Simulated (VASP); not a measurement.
# Atomic motion in the optical modes of BPO₄

BPO₄ (space group I4̄, No. 82); a = 4.317 Å and c = 6.628 Å. Drawn are two of the zone-centre modes. The arrows give direction and relative size of each atom's displacement. Modes computed with LDA in VASP (8 × 8 × 8 k-points), at the computed lattice constants.

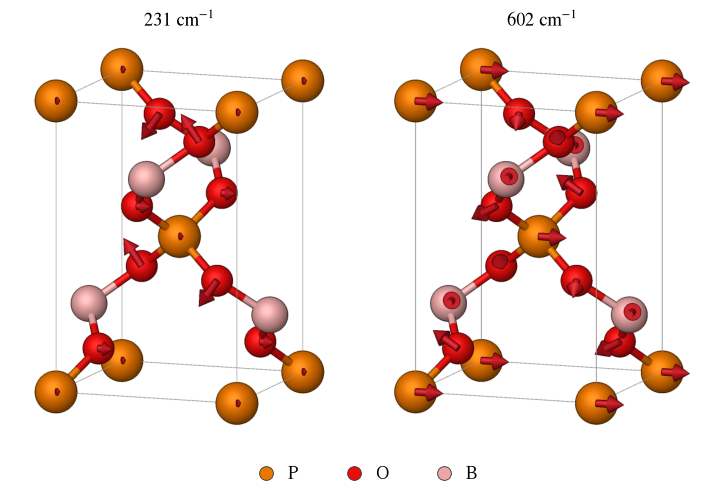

- The mode at 231 cm⁻¹ is twofold, so the motion can also point elsewhere; in it O has 98 % of the kinetic energy.
- The mode at 602 cm⁻¹ is twofold, so the motion can also point elsewhere; in it O has 57 % of the kinetic energy. It absorbs infrared light.
- For polar vibrations these are the transverse frequencies; the longitudinal partner, which the crystal's own electric field lifts, lies higher.

Cost of the run (VASP, DFPT phonons and dielectric response, LDA, BPO4, 6 atoms, k-mesh 8×8×8, cutoff 520 eV): 12 min of wall time on 4 MPI ranks of Intel Xeon Platinum 8488C (Sapphire Rapids), shared host.
